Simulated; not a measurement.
**Run report: LiO8, geometry relaxation (part 1 of 3)**

System: LiO8 (9 atoms in the cell).
Method: DFT PBE, scalar-relativistic, plane waves, PAW, spin-polarised.

The structure derives from a Materials Project entry. It belongs to a series of runs on one base structure; here: structure listed in a database for this formula (Cm, No. 8). Figures and captions count atoms from 1; the log counts them from 0 in places.

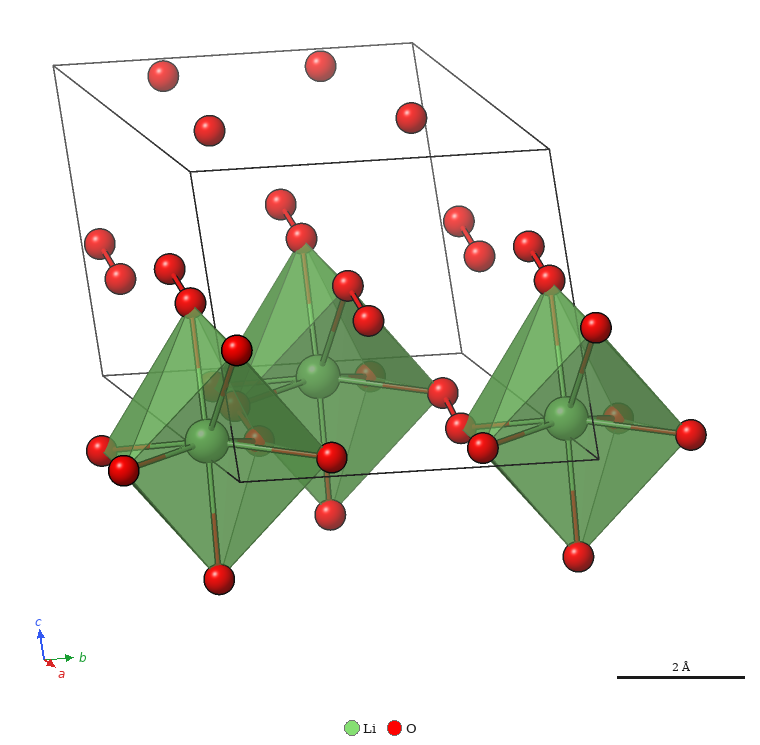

Figure 1. The input geometry (polyhedral view of the cell 2 times as large as that of the calculation, set on its symmetry axes, seen slightly off an axis; polyhedra are completed across the faces of the cell).

Input file
```yaml
crystal:
  lattice:
    - [3.949207871, -2.9506620888, 0.0]
    - [3.949207871, 2.9506620888, 0.0]
    - [-2.856924558, 0.0, 4.4043052187]
  atoms:
    - { symbol: Li, position: [0.21725061, 0.21725061, 0.94214913] }
    - { symbol: O, position: [0.22707653, 0.66510023, 0.03627517], spin: -0.36 }
    - { symbol: O, position: [0.3661141, 0.78702855, 0.96808271], spin: -0.36 }
    - { symbol: O, position: [0.78702855, 0.3661141, 0.96808271], spin: -0.36 }
    - { symbol: O, position: [0.66510023, 0.22707653, 0.03627517], spin: -0.36 }
    - { symbol: O, position: [0.7243061, 0.7243061, 0.59358141], spin: 0.52 }
    - { symbol: O, position: [0.300405, 0.300405, 0.41603931], spin: 0.49 }
    - { symbol: O, position: [0.8495698, 0.8495698, 0.52369113], spin: 0.49 }
    - { symbol: O, position: [0.1725928, 0.1725928, 0.48214963], spin: 0.49 }
basis:
  ecutwfc: 420
kpoints:
  mp_grid: { grid: [4, 4, 4] }
hamiltonian:
  xc: pbe
scf:
  occupations: { method: gaussian, width: 0.1 }
  lower_state_search: "off"
output:
  forces: true
  stress: true
  eigenvalues: true
  populations: true
magnetization:
  spin_polarized: true
relax:
  adjacent_minimum: "off"
  f_tol: 0.04
  max_steps: 70
  cell: { stress_tol: 0.4 }
```

Run on 1 thread of Arm Neoverse V1, 24 GiB of memory available, shared host.

Run as:
```bash
dft run input.yaml --threads 1 --pin off --max-ram 2560MiB --backend cpu --events-out ev --progress --plain --runs-dir out
```

The program's output
```
Engine: dft, aarch64-unknown-linux-gnu
Pseudopotentials: kind: paw
Pseudopotential: Li, paw, valence charge 3, recommended cutoff 420 eV (normal), Li.paw
Pseudopotential: O, paw, valence charge 6, recommended cutoff 420 eV (normal), O.paw
Functional definition: PBE
  parameter kappa = 0.804
  parameter beta = 0.06672455060314922
  exchange = pbe_x(kappa = kappa, mu = beta*pi^2/3)
  correlation = pbe_c(beta = beta)
Crystal: 9 atoms, lattice volume = 102.645 Å³
Basis set: ecut = 420 eV, 1999 PW (Γ), exchange–correlation on 72×72×72 points (8 copies of the dense FFT grid, shifted against one another)
Bands: 37, of which v1, the nominal top of the filled ones, is band 26 counted from 1 (25 counted from 0)
Symmetry: 2 space group operations
Space group: Cm (ITA 8), of the structure as read, at distance tolerance 4.7e-5 Å
Magnetic group: BNS 8.32 (UNI 39), of the structure as read, at distance tolerance 4.7e-5 Å
k-points: 24 of 64 (time reversal used)
Non-local potential: Li, projectors of the file, l = 0: 3, l = 1: 2, l = 2: 1
Non-local potential: O, projectors of the file, l = 0: 2, l = 1: 2, l = 2: 1
PAW form: soft (Blöchl's): semilocal exchange-correlation on the pseudo side does not see the compensation charge
PAW one-centre angular grid: Li, 110 points (default); XC on 64 Gauss nodes
PAW one-centre angular grid: O, 110 points (default); XC on 64 Gauss nodes
Initial density: superposition of atomic densities (chi_scale 0.1, normalization cell, long waves kept (reshape's long-wave potential 0.03 eV rms))
Starting moments: Σ|m| = 3.43 μB on 8 of 9 sites
Initial wavefunctions: pseudopotential atomic-orbital guess
Functional: x = pbe(κ = 0.804, μ = 0.2195149727645171), c = pbe(β = 0.06672455060314922)
SCF iter   1: F=—  HF=-4728.167722 eV  |F-HF|=—  |Δ(HF+E_count)|=         —  Δρ=6.49e-2 (↑6.49e-2 ↓5.69e-2)  dr2=1.39e1  dr2_m=3.30e-1  M=0.582 μB ∫|m|=2.459 μB  β_m=0.30  ethr=3.10e-3  ⟨swp⟩=5.7  Hψ=7649  notcnv=0  defer=18
preconditioner: auto → Kerker (q_TF=auto, 2.428 Å⁻¹)  [metal: Δε(μ)=0.019 eV  Ē_g=16.774 eV  σ=0.100 eV  W_gap=0.11  n_scr=22 (ndim 8)  ℏωp=25.7 eV  f_vac=0.037  D(μ)=4.15/eV (n_scr^D=38)]
spin=Collinear: Kerker preconditioning applied to the charge; magnetization (m = ρ↑ − ρ↓) channel mixes plain (no charge-response kernel on spin).
SCF iter   2: F=—  HF=-4727.635412 eV  |F-HF|=—  |Δ(HF+E_count)|=   5.32e-1  Δρ=5.61e-2 (↑5.61e-2 ↓5.46e-2)  dr2=1.11e1  dr2_m=1.79e-1  M=0.404 μB ∫|m|=2.530 μB  β_m=0.30  ethr=3.10e-3  ⟨swp⟩=3.1  Hψ=3679  notcnv=0  defer=175
SCF iter   3: F=—  HF=-4726.964003 eV  |F-HF|=—  |Δ(HF+E_count)|=   6.71e-1  Δρ=3.24e-2 (↑2.67e-2 ↓3.24e-2)  dr2=2.33e0  dr2_m=1.93e-1  M=0.683 μB ∫|m|=3.278 μB  β_m=1.00  ethr=3.10e-3  ⟨swp⟩=2.4  Hψ=2709  notcnv=0  defer=182
SCF iter   4: F=—  HF=-4726.591695 eV  |F-HF|=—  |Δ(HF+E_count)|=   3.72e-1  Δρ=1.42e-2 (↑1.42e-2 ↓1.18e-2)  dr2=3.46e-1  dr2_m=1.01e-1  M=0.747 μB ∫|m|=3.875 μB  β_m=1.00  ethr=3.10e-3  ⟨swp⟩=2.5  Hψ=3198  notcnv=0  defer=181
SCF iter   5: F=—  HF=-4726.628336 eV  |F-HF|=—  |Δ(HF+E_count)|=   3.66e-2  Δρ=1.10e-2 (↑9.85e-3 ↓1.10e-2)  dr2=1.38e-1  dr2_m=7.68e-2  M=0.878 μB ∫|m|=4.461 μB  β_m=1.00  ethr=6.79e-4  ⟨swp⟩=2.1  Hψ=2179  notcnv=0  defer=182
SCF iter   6: F=—  HF=-4726.658047 eV  |F-HF|=—  |Δ(HF+E_count)|=   2.97e-2  Δρ=6.18e-3 (↑5.47e-3 ↓6.18e-3)  dr2=3.23e-2  dr2_m=2.66e-2  M=0.926 μB ∫|m|=4.800 μB  β_m=1.00  ethr=2.71e-4  ⟨swp⟩=2.7  Hψ=2775  notcnv=0  defer=181
SCF iter   7: F=—  HF=-4726.700814 eV  |F-HF|=—  |Δ(HF+E_count)|=   4.28e-2  Δρ=3.75e-3 (↑3.39e-3 ↓3.75e-3)  dr2=9.05e-3  dr2_m=9.03e-3  M=0.941 μB ∫|m|=4.994 μB  β_m=1.00  ethr=6.34e-5  ⟨swp⟩=2.6  Hψ=2971  notcnv=0  defer=179
SCF iter   8: F=—  HF=-4726.740934 eV  |F-HF|=—  |Δ(HF+E_count)|=   4.01e-2  Δρ=2.51e-3 (↑2.01e-3 ↓2.51e-3)  dr2=4.47e-3  dr2_m=3.79e-3  M=0.949 μB ∫|m|=5.121 μB  β_m=0.30  ethr=1.78e-5  ⟨swp⟩=2.8  Hψ=2759  notcnv=0  defer=178
Mixer restart at iter 8: flushing history
spin-set hold released at iteration 8 (site moments contracting): the magnetisation degrees of freedom join the quasi-Newton model from the next iteration; the mixer history was flushed
SCF iter   9: F=—  HF=-4726.772269 eV  |F-HF|=—  |Δ(HF+E_count)|=   3.13e-2  Δρ=2.39e-3 (↑2.36e-3 ↓2.39e-3)  dr2=2.91e-3  dr2_m=4.69e-3  M=0.951 μB ∫|m|=5.173 μB  β_m=0.59  ethr=8.77e-6  ⟨swp⟩=2.3  Hψ=2471  notcnv=0  defer=175
SCF iter  10: F=—  HF=-4726.812607 eV  |F-HF|=—  |Δ(HF+E_count)|=   4.03e-2  Δρ=2.62e-3 (↑1.03e-3 ↓2.62e-3)  dr2=6.96e-3  dr2_m=2.69e-3  M=0.966 μB ∫|m|=5.365 μB  β_m=0.75  ethr=5.71e-6  ⟨swp⟩=2.0  Hψ=2925  notcnv=0  defer=175
SCF iter  11: F=—  HF=-4726.813102 eV  |F-HF|=—  |Δ(HF+E_count)|=   4.94e-4  Δρ=1.21e-3 (↑1.21e-3 ↓8.07e-4)  dr2=3.23e-3  dr2_m=1.24e-4  M=0.956 μB ∫|m|=5.383 μB  β_m=0.72  ethr=5.71e-6  ⟨swp⟩=2.0  Hψ=2808  notcnv=0  defer=178
SCF iter  12: F=—  HF=-4726.813053 eV  |F-HF|=—  |Δ(HF+E_count)|=   4.85e-5  Δρ=5.57e-4 (↑5.57e-4 ↓4.16e-4)  dr2=6.57e-4  dr2_m=7.77e-5  M=0.961 μB ∫|m|=5.401 μB  β_m=0.67  ethr=5.71e-6  ⟨swp⟩=1.2  Hψ=1925  notcnv=0  defer=193
SCF iter  13: F=—  HF=-4726.813007 eV  |F-HF|=—  |Δ(HF+E_count)|=   4.63e-5  Δρ=1.81e-4 (↑1.81e-4 ↓1.12e-4)  dr2=1.06e-4  dr2_m=9.75e-6  M=0.961 μB ∫|m|=5.402 μB  β_m=0.83  ethr=1.29e-6  ⟨swp⟩=2.2  Hψ=2270  notcnv=0  defer=193
SCF iter  14: F=—  HF=-4726.813019 eV  |F-HF|=—  |Δ(HF+E_count)|=   1.24e-5  Δρ=1.19e-4 (↑1.19e-4 ↓1.19e-4)  dr2=6.50e-5  dr2_m=1.40e-6  M=0.960 μB ∫|m|=5.405 μB  β_m=0.73  ethr=2.09e-7  ⟨swp⟩=2.2  Hψ=2409  notcnv=0  defer=193
SCF iter  15: F=—  HF=-4726.813010 eV  |F-HF|=—  |Δ(HF+E_count)|=   9.06e-6  Δρ=5.00e-5 (↑5.00e-5 ↓4.40e-5)  dr2=6.42e-6  dr2_m=1.32e-6  M=0.960 μB ∫|m|=5.405 μB  β_m=0.87  ethr=1.27e-7  ⟨swp⟩=2.2  Hψ=2452  notcnv=0  defer=193
SCF iter  16: F=—  HF=-4726.813013 eV  |F-HF|=—  |Δ(HF+E_count)|=   3.30e-6  Δρ=2.09e-5 (↑1.39e-5 ↓2.09e-5)  dr2=1.16e-6  dr2_m=4.31e-8  M=0.960 μB ∫|m|=5.403 μB  β_m=0.82  ethr=1.26e-8  ⟨swp⟩=2.0  Hψ=2416  notcnv=0  defer=193
SCF iter  17: F=—  HF=-4726.813014 eV  |F-HF|=—  |Δ(HF+E_count)|=   1.21e-7  Δρ=1.28e-5 (↑8.64e-6 ↓1.28e-5)  dr2=4.15e-7  dr2_m=1.71e-8  M=0.960 μB ∫|m|=5.403 μB  β_m=0.75  ethr=2.28e-9  ⟨swp⟩=2.0  Hψ=2546  notcnv=0  defer=193
iter 18 did not close the SCF: its close was put off until two iterations running show no level that it waits for move by more than its bar (scf_convergence_deferred on its scf_iter line)
SCF iter  18: F=-4726.813014 eV  HF=-4726.813014 eV  |F-HF|=1.17e-8  |Δ(HF+E_count)|=   5.81e-9  Δρ=3.44e-6 (↑3.10e-6 ↓3.44e-6)  dr2=5.04e-8  dr2_m=3.20e-9  M=0.960 μB ∫|m|=5.403 μB  β_m=0.87  ethr=1.96e-10  ⟨swp⟩=9.7  Hψ=7794  notcnv=0
iter 19 did not close the SCF: its close was put off until two iterations running show no level that it waits for move by more than its bar (scf_convergence_deferred on its scf_iter line)
SCF iter  19: F=-4726.813014 eV  HF=-4726.813014 eV  |F-HF|=3.64e-9  |Δ(HF+E_count)|=   2.40e-8  Δρ=2.01e-6 (↑2.01e-6 ↓1.95e-6)  dr2=1.24e-8  dr2_m=1.15e-9  M=0.960 μB ∫|m|=5.403 μB  β_m=0.85  ethr=9.88e-11  ⟨swp⟩=2.4  Hψ=5078  notcnv=0
SCF iter  20: F=-4726.813014 eV  HF=-4726.813014 eV  |F-HF|=6.60e-9  |Δ(HF+E_count)|=   2.48e-9  Δρ=1.58e-6 (↑1.38e-6 ↓1.58e-6)  dr2=8.00e-9  dr2_m=2.19e-10  M=0.960 μB ∫|m|=5.403 μB  ethr=2.43e-11  ⟨swp⟩=1.5  Hψ=4946  notcnv=0
SCF 1 converged in 20 iterations: F = -4726.813014 eV  dr2 = 8.00e-9
  greatest PAW one-centre occupation: 1.000 electrons in one spin orbital (limit 2), on the Li atom at site 0 (counted from 0), in its partial waves of l = 0
relax step   1: F+E_penalty+E_count = -4726.81301359 eV  Δ(F+E_penalty+E_count) = +0.000e0 eV  max|allowed force component| = 7.433e-1 eV/Å  Δτ_max = 0.0000 Å  P = +0.576 GPa  Ω = 102.645 Å³  (20 SCF iters, dr2 threshold 1.00e-7 eV, accepted)
Crystal: 9 atoms, lattice volume = 106.669 Å³
Basis set: ecut = 420 eV, 2087 PW (Γ), exchange–correlation on 72×72×72 points (8 copies of the dense FFT grid, shifted against one another)
Initial density: handed on by an earlier stage of this run
Starting moments: Σ|m| = 3.43 μB on 8 of 9 sites; this step starts from the density that it was given
Initial wavefunctions: those handed on with the density
iter 1 solved again at ethr=1.24e-4 eV; its pass at ethr=3.10e-3 eV (dr2=6.34e-2 eV) is discarded
SCF iter   1: F=—  HF=-4726.817990 eV  |F-HF|=—  |Δ(HF+E_count)|=         —  Δρ=1.18e-2 (↑1.18e-2 ↓8.27e-3)  dr2=6.33e-2  dr2_m=5.26e-2  M=0.942 μB ∫|m|=5.383 μB  β_m=0.30  ethr=1.24e-4  ⟨swp⟩=1.6  Hψ=7909  notcnv=0
preconditioner: auto → Kerker (q_TF=auto, 2.413 Å⁻¹)  [metal: Δε(μ)=0.038 eV  Ē_g=13.960 eV  σ=0.100 eV  W_gap=0.21  n_scr=22 (ndim 8)  ℏωp=23.0 eV  f_vac=0.103  D(μ)=1.17/eV (n_scr^D=0)]
spin=Collinear: Kerker preconditioning applied to the charge; magnetization (m = ρ↑ − ρ↓) channel mixes plain (no charge-response kernel on spin).
SCF iter   2: F=—  HF=-4726.834020 eV  |F-HF|=—  |Δ(HF+E_count)|=   1.60e-2  Δρ=8.34e-3 (↑8.34e-3 ↓5.51e-3)  dr2=2.25e-2  dr2_m=2.77e-2  M=0.949 μB ∫|m|=5.383 μB  β_m=0.57  ethr=1.24e-4  ⟨swp⟩=1.0  Hψ=1776  notcnv=0
SCF iter   3: F=—  HF=-4726.857239 eV  |F-HF|=—  |Δ(HF+E_count)|=   2.32e-2  Δρ=2.43e-3 (↑2.06e-3 ↓2.43e-3)  dr2=1.12e-2  dr2_m=2.08e-3  M=0.941 μB ∫|m|=5.339 μB  β_m=0.54  ethr=4.42e-5  ⟨swp⟩=2.1  Hψ=2938  notcnv=0
SCF iter   4: F=—  HF=-4726.857388 eV  |F-HF|=—  |Δ(HF+E_count)|=   1.49e-4  Δρ=7.11e-4 (↑7.11e-4 ↓5.45e-4)  dr2=1.33e-3  dr2_m=9.02e-5  M=0.955 μB ∫|m|=5.354 μB  β_m=0.57  ethr=2.19e-5  ⟨swp⟩=1.6  Hψ=2368  notcnv=0
SCF iter   5: F=—  HF=-4726.857333 eV  |F-HF|=—  |Δ(HF+E_count)|=   5.48e-5  Δρ=4.75e-4 (↑2.77e-4 ↓4.75e-4)  dr2=7.12e-4  dr2_m=5.58e-5  M=0.950 μB ∫|m|=5.341 μB  β_m=0.67  ethr=2.61e-6  ⟨swp⟩=1.0  Hψ=1794  notcnv=0
SCF iter   6: F=—  HF=-4726.857295 eV  |F-HF|=—  |Δ(HF+E_count)|=   3.73e-5  Δρ=2.39e-4 (↑1.88e-4 ↓2.39e-4)  dr2=2.46e-4  dr2_m=1.31e-5  M=0.951 μB ∫|m|=5.340 μB  β_m=0.76  ethr=1.40e-6  ⟨swp⟩=1.0  Hψ=1776  notcnv=0
SCF iter   7: F=—  HF=-4726.857274 eV  |F-HF|=—  |Δ(HF+E_count)|=   2.18e-5  Δρ=1.37e-4 (↑1.37e-4 ↓1.12e-4)  dr2=7.96e-5  dr2_m=1.16e-6  M=0.953 μB ∫|m|=5.340 μB  β_m=0.65  ethr=4.82e-7  ⟨swp⟩=2.1  Hψ=2758  notcnv=0
SCF iter   8: F=—  HF=-4726.857261 eV  |F-HF|=—  |Δ(HF+E_count)|=   1.29e-5  Δρ=3.63e-5 (↑3.63e-5 ↓3.50e-5)  dr2=4.87e-6  dr2_m=5.59e-7  M=0.953 μB ∫|m|=5.340 μB  β_m=0.77  ethr=1.56e-7  ⟨swp⟩=2.1  Hψ=2707  notcnv=0
SCF iter   9: F=—  HF=-4726.857262 eV  |F-HF|=—  |Δ(HF+E_count)|=   8.45e-7  Δρ=3.19e-5 (↑2.13e-5 ↓3.19e-5)  dr2=2.21e-6  dr2_m=1.82e-7  M=0.953 μB ∫|m|=5.340 μB  β_m=0.67  ethr=9.54e-9  ⟨swp⟩=2.2  Hψ=2618  notcnv=0
SCF iter  10: F=-4726.857261 eV  HF=-4726.857261 eV  |F-HF|=5.89e-8  |Δ(HF+E_count)|=   1.41e-7  Δρ=9.54e-6 (↑9.54e-6 ↓9.53e-6)  dr2=2.41e-7  dr2_m=4.13e-8  M=0.953 μB ∫|m|=5.340 μB  ethr=1.76e-9  ⟨swp⟩=2.1  Hψ=5437  notcnv=0
SCF 2 converged in 10 iterations: F = -4726.857261 eV  dr2 = 2.41e-7
relax step   2: F+E_penalty+E_count = -4726.85726140 eV  Δ(F+E_penalty+E_count) = -4.425e-2 eV  max|allowed force component| = 3.382e-1 eV/Å  Δτ_max = 0.0934 Å  P = -0.060 GPa  Ω = 106.669 Å³  energy of the carried Pulay correction = -2.485e-2 eV  (10 SCF iters, dr2 threshold 9.00e-7 eV, accepted)
[... from here on the SCF iterations and repeated set-up lines of each step are left out, up to the last step ...]
SCF 3 converged in 11 iterations: F = -4726.857902 eV  dr2 = 4.05e-7
relax step   3: F+E_penalty+E_count = -4726.85790184 eV  Δ(F+E_penalty+E_count) = -6.404e-4 eV  max|allowed force component| = 3.634e-1 eV/Å  Δτ_max = 0.1589 Å  P = -0.266 GPa  Ω = 109.676 Å³  energy of the carried Pulay correction = -4.280e-2 eV  (11 SCF iters, dr2 threshold 9.00e-7 eV, accepted)
SCF 4 converged in 10 iterations: F = -4726.889376 eV  dr2 = 2.71e-7
relax step   4: F+E_penalty+E_count = -4726.88937612 eV  Δ(F+E_penalty+E_count) = -3.147e-2 eV  max|allowed force component| = 1.948e-1 eV/Å  Δτ_max = 0.0958 Å  P = -0.516 GPa  Ω = 109.670 Å³  energy of the carried Pulay correction = -4.276e-2 eV  (10 SCF iters, dr2 threshold 9.00e-7 eV, accepted)
SCF 5 converged in 11 iterations: F = -4726.915309 eV  dr2 = 4.57e-7
relax step   5: F+E_penalty+E_count = -4726.91530950 eV  Δ(F+E_penalty+E_count) = -2.593e-2 eV  max|allowed force component| = 1.815e-1 eV/Å  Δτ_max = 0.0701 Å  P = -0.580 GPa  Ω = 108.483 Å³  energy of the carried Pulay correction = -3.574e-2 eV  (11 SCF iters, dr2 threshold 9.00e-7 eV, accepted)
SCF 6 converged in 16 iterations: F = -4726.936109 eV  dr2 = 1.42e-7
relax step   6: F+E_penalty+E_count = -4726.93610924 eV  Δ(F+E_penalty+E_count) = -2.080e-2 eV  max|allowed force component| = 1.358e-1 eV/Å  Δτ_max = 0.1526 Å  P = +0.623 GPa  Ω = 105.879 Å³  energy of the carried Pulay correction = -2.004e-2 eV  (16 SCF iters, dr2 threshold 9.00e-7 eV, accepted)
SCF 7 converged in 14 iterations: F = -4726.945301 eV  dr2 = 2.89e-7
relax step   7: F+E_penalty+E_count = -4726.94530076 eV  Δ(F+E_penalty+E_count) = -9.192e-3 eV  max|allowed force component| = 1.636e-1 eV/Å  Δτ_max = 0.1128 Å  P = -0.087 GPa  Ω = 106.208 Å³  energy of the carried Pulay correction = -2.205e-2 eV  (14 SCF iters, dr2 threshold 9.00e-7 eV, accepted)
SCF 8 converged in 13 iterations: F = -4726.952010 eV  dr2 = 2.55e-7
```

The PBE cell relaxation behind this (9 atoms in its input) took 7.9 min (wall time) on one thread of Arm Neoverse V1. The machine was shared, and the program was a development build.
